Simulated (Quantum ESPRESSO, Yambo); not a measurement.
Two runs on TePb (Fm-3m).

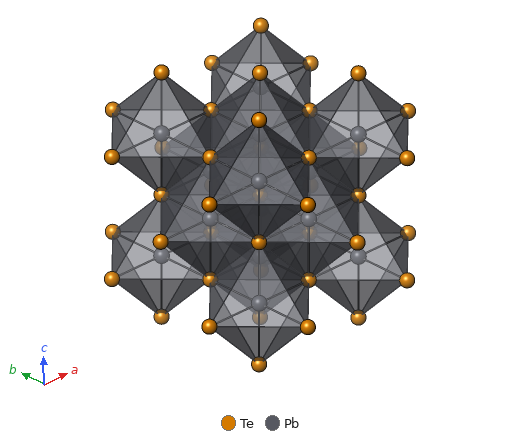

The structure (tellurium orange, lead dark grey). Some periodic images of atoms are drawn too.

```
Te Pb
1.0
     0.00000    3.23100    3.23100
     3.23100    0.00000    3.23100
     3.23100    3.23100    0.00000
Te Pb
1 1
Direct
  0.50000 0.50000 0.50000
  0.00000 0.00000 0.00000
```

The cell and positions come from the Crystallography Open Database and are kept as given unless a step says otherwise. Spin-orbit coupling is left out unless a run names it.

The first (Yambo, G0W0 on PBE, norm-conserving files, 4×4×4 mesh, 191 bands, screening to 142.9 eV, Godby-Needs plasmon pole) moved the gap on the mesh from 0.74 eV to 1.10 eV.

**Question.** What gap does the second give (Yambo, one-shot Hartree-Fock on PBE, norm-conserving files, 4×4×4 mesh, 191 bands, static)?

4.80 eV, that is +3.70 eV from the first. Without screening, exchange opens the gap far too much.

The 4×4×4 mesh is coarse for this cell, which bears on the long-range parts of exchange and screening.

Where an edge is built on 6p states of lead, bismuth or thallium, scalar-relativistic gaps usually stand too wide, by a few tenths to over one eV.

Measured cost of this study's runs, whether or not they are used above (TePb, 2 atoms, cutoff 68 Ry), all on 4 MPI ranks of Arm Neoverse V1, shared host:

| program | run | level | k-mesh | bands | wall time |
| --- | --- | --- | --- | --- | --- |
| Quantum ESPRESSO's pw.x | SCF | PBE | 6×6×6 | – | 7.5 s |
| Quantum ESPRESSO's pw.x | states at fixed density | PBE | 4×4×4 | 448 | 66 s |

Each time is that of one step. Some steps read the files of earlier runs, which need not all be listed here.

[Paths, hosts, dates, memory and timing lines, banners, echoed tables and standing remarks are left out of the program output.]

[Logs are printed without paths, hosts, clocks, repeated set-up lines and the standing remarks that a program may print on its own settings, such as how far it seeks lower states.]

[Runs of the session that timed out or met a known fault of the program may be left out.]

[Hosts, paths, dates, database ids (printed as entryN), source tags and the programs' standing remarks are cut or masked in the printed files.]

[This study's Quantum ESPRESSO runs used version 7.5.]
